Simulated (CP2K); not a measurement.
# C4H6 (1-butyne): PBE/cc-pVDZ

Aim: the vertical ionisation energy of C4H6 (1-butyne) at PBE/cc-pVDZ, from 2 runs. 

The calculation is run with CP2K 2026.2.

1 further run of the same task is left out (it didn't finish).

**Measured values to compare with.**

From NIST CCCBDB, for the gas: dipole moment 0.78 D.

The results are compared with them further down.

## Step 1: The system as given

C4H6 has 10 atoms, charge 0, and is taken as a singlet. SMILES: `C#CCC`. Geometry: relaxed at PBE0-D4/def2-TZVP.

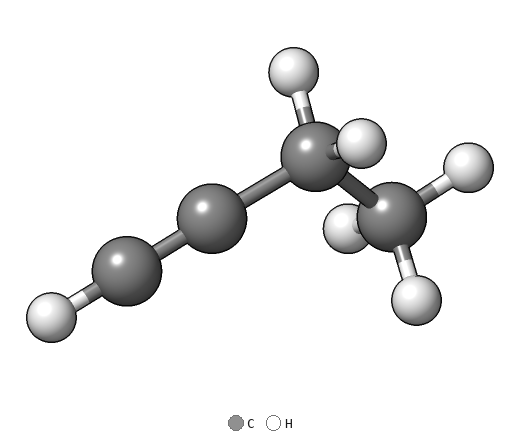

The structure, seen from a chosen angle (carbon grey, hydrogen white).

## Step 2: A single-point energy at PBE/cc-pVDZ

The input, molecule.inp:

```
&GLOBAL
  PROJECT molecule
  RUN_TYPE ENERGY
  PRINT_LEVEL MEDIUM
&END GLOBAL
&FORCE_EVAL
  METHOD Quickstep
  &DFT
    BASIS_SET_FILE_NAME ./cc_pvdz.basis
    POTENTIAL_FILE_NAME POTENTIAL
    ! Quickstep
    &QS
      METHOD GAPW
      EPS_DEFAULT 1.0E-10
    &END QS
    &MGRID
      CUTOFF 280
      REL_CUTOFF 50
      NGRIDS 4
    &END MGRID
    &POISSON
      PERIODIC NONE
      POISSON_SOLVER MULTIPOLE
    &END POISSON
    ! self-consistent field
    &SCF
      SCF_GUESS ATOMIC
      EPS_SCF 1.0E-06
      MAX_SCF 50
      &OT
        MINIMIZER CG
        PRECONDITIONER FULL_ALL
      &END OT
      &OUTER_SCF
        EPS_SCF 1.0E-06
        MAX_SCF 8
      &END OUTER_SCF
    &END SCF
    &XC
      &XC_FUNCTIONAL
        &GGA_X_PBE
        &END GGA_X_PBE
        &GGA_C_PBE
        &END GGA_C_PBE
      &END XC_FUNCTIONAL
    &END XC
    ! extra output
    &PRINT
      &MOMENTS
        PERIODIC F
        REFERENCE COM
        MAX_MOMENT 1
      &END MOMENTS
      &MO_CUBES
        NLUMO 3
        NHOMO -1
        WRITE_CUBE F
      &END MO_CUBES
      &LOWDIN ON
      &END LOWDIN
      &HIRSHFELD OFF
      &END HIRSHFELD
    &END PRINT
  &END DFT
  ! atoms, cell and kinds
  &SUBSYS
    &CELL
      ABC 9.7 11.1 10.5
      PERIODIC NONE
    &END CELL
    &COORD
      C     -0.710750     1.680210    -1.381330
      C     -0.058400     0.889370    -0.756470
      C      0.705410    -0.079680     0.011620
      C     -0.176980    -0.989860     0.861700
      H     -1.283760     2.383410    -1.937480
      H      1.308110    -0.680710    -0.677310
      H      1.415170     0.455960     0.650710
      H      0.435830    -1.700320     1.420050
      H     -0.763300    -0.406590     1.573470
      H     -0.871330    -1.551790     0.235040
    &END COORD
    &TOPOLOGY
      &CENTER_COORDINATES
      &END CENTER_COORDINATES
    &END TOPOLOGY
    &KIND C
      BASIS_SET cc-pVDZ
      POTENTIAL ALL
      LEBEDEV_GRID 194
      RADIAL_GRID 100
    &END KIND
    &KIND H
      BASIS_SET cc-pVDZ
      POTENTIAL ALL
      LEBEDEV_GRID 194
      RADIAL_GRID 100
    &END KIND
  &END SUBSYS
&END FORCE_EVAL
```

Started as:

```sh
$ OMP_NUM_THREADS=1 cp2k.psmp -i molecule.inp > molecule.out 2>&1
```

Standard output, shortened:

```text
CP2K| version string:                                       CP2K version 2026.2
[...]
 GLOBAL| Method name                                                        CP2K
[...]
 GLOBAL| Run type                                                         ENERGY
[...]
 DFT| Spin restricted Kohn-Sham (RKS) calculation                            RKS
 DFT| Multiplicity                                                             1
[...]
 DFT| Charge                                                                   0
[...]
 FUNCTIONAL| GGA_X_PBE:
[...]
 FUNCTIONAL| GGA_C_PBE:
[...]
 QS| Method:                                                                GAPW
[...]
 QS| Density cutoff [a.u.]:                                                140.0
[...]
 QS| Relative density cutoff [a.u.]:                                        25.0
[...]
                             - Atoms:                                         10
[...]
                             - Spherical basis functions:                     86
[...]
 Number of electrons:                                                         30
[...]
     1 OT CG       0.15E+00    0.9     0.54083268      -141.2697289935 -1.41E+02
[...]
     5 OT CG       0.14E+00    0.9     0.00000024      -155.7477059863 -1.10E-10
  *** SCF run converged in     5 steps ***
[...]
  Overlap energy of the core charge distribution:               0.00007353634370
  Self energy of the core charge distribution:               -124.91383022942121
  Core Hamiltonian energy:                                    -26.36029298453176
  Hartree energy:                                              50.93361159873638
  Exchange-correlation energy:                                 -9.42569497485976
[...]
                     Mulliken Population Analysis
 #  Atom  Element  Kind  Atomic population                           Net charge
       1     C        1          6.439363                             -0.439363
       2     C        1          5.648949                              0.351051
       3     C        1          6.045730                             -0.045730
       4     C        1          6.037518                             -0.037518
       5     H        2          1.042565                             -0.042565
       6     H        2          0.947005                              0.052995
       7     H        2          0.946822                              0.053178
       8     H        2          0.975332                              0.024668
       9     H        2          0.958221                              0.041779
      10     H        2          0.958495                              0.041505
 # Total charge                             30.000000                  0.000000
[...]
  Dipole moment [Debye]
    X=  0.3540417E+00 Y= -0.5624742E+00 Z=  0.4541766E+00  Total=      0.8049840
[...]
 WARNING : did not converge in ot_eigensolver
 number of iterations          299  exceeded maximum
 current gradient / target gradient   9.9908974570788605E-005  /    1.0000000000000001E-005
[...]
 HOMO - LUMO gap [eV] :    6.677310
 ENERGY| Total FORCE_EVAL ( QS ) energy [hartree]           -155.747705986290356
[...]
```

It took 79 s on 1 thread of Arm Neoverse V2, shared host; peak memory 0.62 GiB.

## Step 3: The doublet cation

The input, qs.inp:

```
&GLOBAL
  PROJECT qs
  RUN_TYPE ENERGY
  PRINT_LEVEL MEDIUM
&END GLOBAL
&FORCE_EVAL
  METHOD QUICKSTEP
  &DFT
    BASIS_SET_FILE_NAME ./cc_pvdz.basis
    POTENTIAL_FILE_NAME POTENTIAL
    CHARGE 1
    MULTIPLICITY 2
    SPIN_POLARIZED T
    &QS
      METHOD GAPW
      EPS_DEFAULT 1.0E-10
    &END QS
    &MGRID
      CUTOFF 280
      REL_CUTOFF 50
      NGRIDS 4
    &END MGRID
    &POISSON
      PERIODIC NONE
      POISSON_SOLVER MULTIPOLE
    &END POISSON
    &SCF
      SCF_GUESS ATOMIC
      EPS_SCF 1.0E-06
      MAX_SCF 40
      &OT
        MINIMIZER CG
        PRECONDITIONER FULL_SINGLE_INVERSE
        LINESEARCH 3PNT
      &END OT
      &OUTER_SCF
        EPS_SCF 1.0E-06
        MAX_SCF 10
      &END OUTER_SCF
    &END SCF
    &XC
      &XC_FUNCTIONAL
        &GGA_X_PBE
        &END GGA_X_PBE
        &GGA_C_PBE
        &END GGA_C_PBE
      &END XC_FUNCTIONAL
    &END XC
    &PRINT
      &MOMENTS
        PERIODIC F
        REFERENCE COM
        MAX_MOMENT 1
      &END MOMENTS
      &MO_CUBES
        NLUMO 5
        NHOMO -1
        WRITE_CUBE F
      &END MO_CUBES
      &LOWDIN ON
      &END LOWDIN
      &HIRSHFELD OFF
      &END HIRSHFELD
    &END PRINT
  &END DFT
  &SUBSYS
    &CELL
      ABC 9.7 11.1 10.5
      PERIODIC NONE
    &END CELL
    &COORD
      C      4.073545     6.888665     4.050675
      C      4.725895     6.097825     4.675535
      C      5.489705     5.128775     5.443625
      C      4.607315     4.218595     6.293705
      H      3.500535     7.591865     3.494525
      H      6.092405     4.527745     4.754695
      H      6.199465     5.664415     6.082715
      H      5.220125     3.508135     6.852055
      H      4.020995     4.801865     7.005475
      H      3.912965     3.656665     5.667045
    &END COORD
    &KIND C
      BASIS_SET cc-pVDZ
      POTENTIAL ALL
      LEBEDEV_GRID 194
      RADIAL_GRID 100
    &END KIND
    &KIND H
      BASIS_SET cc-pVDZ
      POTENTIAL ALL
      LEBEDEV_GRID 194
      RADIAL_GRID 100
    &END KIND
  &END SUBSYS
&END FORCE_EVAL
```

Started as:

```sh
$ OMP_NUM_THREADS=1 cp2k.psmp qs.inp > qs.out
```

Standard output, shortened:

```text
CP2K| version string:                                       CP2K version 2026.2
[...]
 GLOBAL| Method name                                                        CP2K
[...]
 GLOBAL| Run type                                                         ENERGY
[...]
 DFT| Spin unrestricted (spin-polarized) Kohn-Sham calculation               UKS
 DFT| Multiplicity                                                             2
[...]
 DFT| Charge                                                                   1
[...]
 FUNCTIONAL| GGA_X_PBE:
[...]
 FUNCTIONAL| GGA_C_PBE:
[...]
 QS| Method:                                                                GAPW
[...]
 QS| Density cutoff [a.u.]:                                                140.0
[...]
 QS| Relative density cutoff [a.u.]:                                        25.0
[...]
                             - Atoms:                                         10
[...]
                             - Spherical basis functions:                     86
[...]
 Number of electrons:                                                         15
[...]
     1 OT CG       0.64E-01    1.6     0.23742783      -139.9397244124 -1.40E+02
[...]
     6 OT CG       0.77E-02    1.7     0.00000078      -155.3858529601 -5.58E-11
  *** SCF run converged in     6 steps ***
[...]
  Overlap energy of the core charge distribution:               0.00007353634370
  Self energy of the core charge distribution:               -124.91383022942121
  Core Hamiltonian energy:                                    -26.66903852829809
  Hartree energy:                                              51.28167447126329
  Exchange-correlation energy:                                 -9.10092900365316
[...]
  Dipole moment [Debye]
    X=  0.3436966E-01 Y=  0.1114200E+01 Z= -0.9533892E+00  Total=      1.4668246
[...]
 HOMO - LUMO gap [eV] :    0.328542
 ENERGY| Total FORCE_EVAL ( QS ) energy [hartree]           -155.385852960069798
[...]
```

Run time: 16 min. Hardware: 1 thread of Arm Neoverse V2, shared host; peak memory 0.77 GiB.

## Step 4: Summary of results

Level: PBE/cc-pVDZ.

```
                                          quantity          value
                        singlet C4H6: total energy  -155.74771 Eh
                       singlet C4H6: dipole moment         0.80 D
                         singlet C4H6: HOMO energy       -6.22 eV
                         singlet C4H6: LUMO energy        0.45 eV
                       singlet C4H6: HOMO–LUMO gap        6.68 eV
                      doublet cation: total energy  -155.38585 Eh
doublet cation: HOMO energy (highest over α and β)      -13.61 eV
 doublet cation: LUMO energy (lowest over α and β)      -13.28 eV
                              doublet cation: ⟨S²⟩          0.752
vertical ionisation energy (to the doublet cation)       9.847 eV
```

What this shows: The vertical ionisation energy comes to 9.85 eV (950 kJ/mol). The negative HOMO energy of the first species, 6.22 eV, lies 3.62 eV below that difference. At PBE/cc-pVDZ: Experiment gives 0.78 D for the dipole moment (NIST CCCBDB), so the computed value is 0.02 D (3 %) too high.
